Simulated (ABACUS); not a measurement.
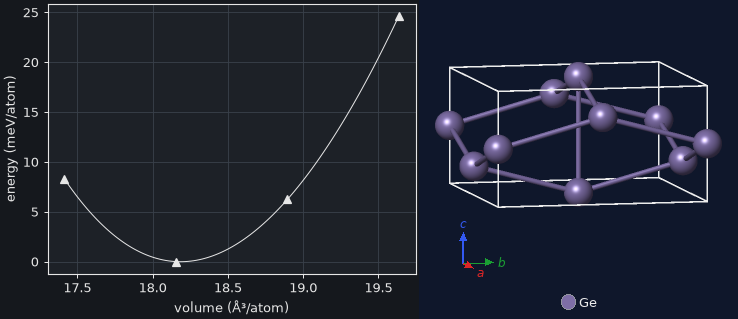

Plotted: energy against volume for Ge, space group I4_1/amd (No. 141). The conventional cell is drawn beside the plot.

Structure:
```yaml
crystal:
  lattice:
    - [-2.57449, 2.57449, 1.39741]
    - [2.57449, -2.57449, 1.39741]
    - [2.57449, 2.57449, -1.39741]
  atoms:
    - { symbol: Ge, position: [0.50000, 0.50000, 0.00000] }
    - { symbol: Ge, position: [0.25000, 0.75000, 0.50000] }
```

Computed with ABACUS 3.10.1: DFT in plane waves or numerical atomic orbitals with pseudopotentials, no spin polarisation; energies at scaled volumes of the given cell, shape and fractions fixed, counted from the fit's minimum, third-order Birch-Murnaghan fit. Level: revTPSS.

- k mesh: 7×7×7
- occupations: Fermi–Dirac
- smearing width: 0.05 eV
- potentials: SG15 ONCV 1.2 PBE
- wave cutoff: 1238 eV
- density cutoff: 4952 eV
- program settings: basis pw

From this curve and the settings, what does the calculation give for the pressure at the same points?

The pressure falls from 3.67 GPa at volume 17.41 Å³/atom to −5.07 GPa at 19.64 Å³/atom, and changes sign near 18.16 Å³/atom.

```
volume (Å³/atom)  pressure (GPa)
           17.41            3.67
           18.15            0.01
           18.89           -2.82
           19.64           -5.07
```

Limits of the calculation: shape and atomic fractions are frozen while scaling, which makes layered, chain and framework solids too stiff.

Cost: 5 timed runs behind this (revTPSS equation of state; inputs of 2 atoms) needed 37 s to 2.6 min of wall time each (median 41 s), on 4 MPI ranks of Intel Xeon Platinum 8488C (Sapphire Rapids). Launch command: `OMP_NUM_THREADS=1 mpirun -np 4 abacus > log`. The hosts were shared, so the times are rough.
